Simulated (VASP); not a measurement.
# Infrared spectrum of SnS₂ from first principles

Berndtite-2T (SnS₂), trigonal, space group P3̄m1 (No. 164), a = 3.636 Å and c = 5.701 Å. Zone-centre modes computed with LDA in VASP (14 × 14 × 8 k-points), at the computed lattice constants. Each line is drawn with a width of 8 cm⁻¹, chosen for the plot; the lines are those of transverse modes, and the longitudinal ones of polar modes lie higher.

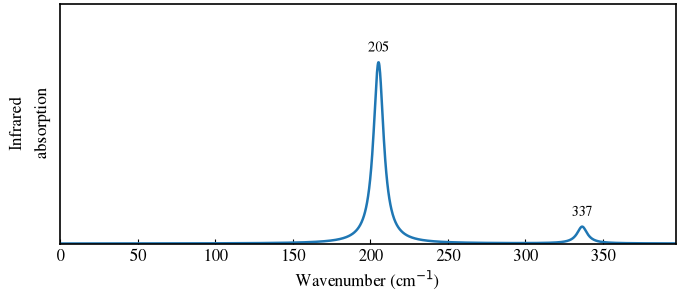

**At which wavenumber is the strongest infrared line?** 205.3 cm⁻¹.

**How many lines does the infrared spectrum show, counting those above 3 % of the strongest?** Two, although there are 6 optical modes at the zone centre.

```
frequency (cm⁻¹)  modes  infrared (strongest = 100)
           205.3      2                         100
           212.6      2                           0
           307.7      1                           0
           336.6      1                         9.3
```

The run (VASP, DFPT phonons and dielectric response, LDA, SnS2, 3 atoms, k-mesh 14×14×8, cutoff 400 eV) took 14 min on 2 MPI ranks of Intel Xeon Platinum 8488C (Sapphire Rapids), shared host.
